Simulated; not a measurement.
# SiGeH2 (singlet): trial inputs and their diagnosis at distance Si1–H3 = 2.015 Å

2 inputs are run for SiGeH2 (singlet) as typed; the log has to tell whether the result can be used and what must change.

The runs use an electronic-structure code, Gaussian basis; the settings change from run to run.

19 further runs of the same task are left out: 2 for a mislabelled method, 11 that didn't finish, 6 set aside as unsound or not needed.

### 1 What is computed

The geometry derives from a PBE0/def2-TZVP stationary point (not a proven minimum). One bond is set to the value named and the two fragments are kept rigid. No spin-orbit coupling is included. The filled d shell of Ge may be among the frozen orbitals whatever the setting's name suggests; the logs give the count.

4 atoms, charge 0, spin multiplicity 1.

Atoms are counted from 1 here; the program's logs count them from 0.

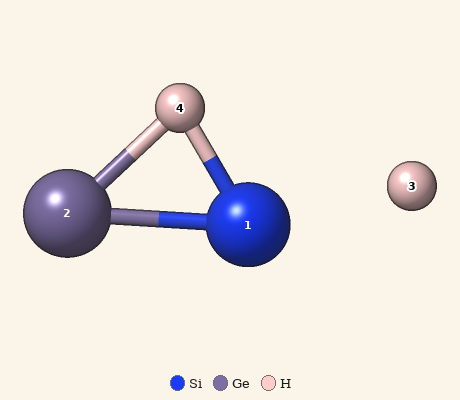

The structure; silicon blue, germanium purple, hydrogen pink; atoms are numbered from 1 in the order of the file.

### 2 Input 1

The input, in.yaml:

```yaml
crystal:
  periodic: [false, false, false]
  atoms:
    - {symbol: Si, position_ang: [0.000000, 0.075884, 1.519974]}
    - {symbol: Ge, position_ang: [0.000000, -0.005135, -0.645132]}
    - {symbol: H, position_ang: [0.000000, -0.439583, 3.467926]}
    - {symbol: H, position_ang: [0.000000, -1.304824, 0.672380]}
basis:
  gaussian: {orbitals: "6-31G*"}
correlation: {active_space: {window: {electrons: 2, orbitals: 2}, places: [1, 2]}}
accuracy: high
```

Started as:

```
$ dft run in.yaml --threads 1 --pin off --events-out ev --progress --plain --max-ram 2393MiB
```

What it wrote:

```text
Error: invalid value for `correlation.active_space`: name one of window, places and ras
```

It took 0.03 s on 1 thread of Arm Neoverse V1, shared host.

Diagnosis: The run was refused. The active space is defined twice. Cure: keep one definition.

### 3 Input 2

The input, in.yaml:

```yaml
crystal:
  periodic: [false, false, false]
  atoms:
    - {symbol: Si, position_ang: [0.000000, 0.040158, 0.804370]}
    - {symbol: Ge, position_ang: [0.000000, -0.002717, -0.341404]}
    - {symbol: H, position_ang: [0.000000, -0.232627, 1.835226]}
    - {symbol: H, position_ang: [0.000000, -0.690513, 0.355823]}
basis:
  gaussian: {orbitals: cc-pVDZ}
magnetization: {spin_polarized: false}
correlation: {method: bccd, electrons: valence}
accuracy: high
```

The command is unchanged.

What it wrote, shortened:

```text
Functional definition: HF
  name "HF"
  cite "Fock, Z. Phys. 61, 126 (1930) doi:10.1007/BF01340294"
  parent pbe
[...]
1138 factors; integrals over basis functions are off by at most 4.5e-9 eV
[...]
mean field -64297.20940657 eV, -2362.8788634776 hartree, gradient 2.4e-8 eV, S^2 0.000000; 0 other end points of the search recorded, 0 dependent functions left out
14 core orbitals not correlated: weight in the atoms' cores, before any rotation towards them, 0.997 or more for the frozen orbitals, at most 0.005 for the correlated occupied ones
reference -64297.20940657 eV, -2362.8788634776 hartree; 10, 10 occupied and 31, 31 virtual orbitals, 1138 factors
second order -5.11651578 eV of doubles, -0.00000000 eV of singles
cycle   1  -5.62722681 eV  change   -5.1e-1 eV  update   6.2e-2
[...]
cycle  19  -5.82626469 eV  change   3.7e-10 eV  update   1.6e-9
Total energy: -64303.03567126 eV, -2363.0929747559 hartree
```

It took 3.2 s on 1 thread of Arm Neoverse V1, shared host.

Diagnosis: The run converged, which proves nothing about the input. The coordinates are scaled by the bohr-ångström factor. The shortest distance is 0.86 Å, against 1.62 Å in the geometry of step 1. Its energy belongs to another geometry. To mend it, restore the coordinates in ångström.

### 4 How the runs ended

| input | level | ended | cause | time |
| --- | --- | --- | --- | --- |
| 1 | CASSCF(2,2)/6-31G* | refused | the active space is defined twice | 0.03 s |
| 2 | BCCD on RHF/cc-pVDZ | converged | the coordinates are scaled by the bohr-ångström factor | 3.2 s |

1 refused, 1 converged. The input that converges on a wrong geometry or spin is the dangerous one: no error points at it, so geometry and ⟨S²⟩ have to be checked.
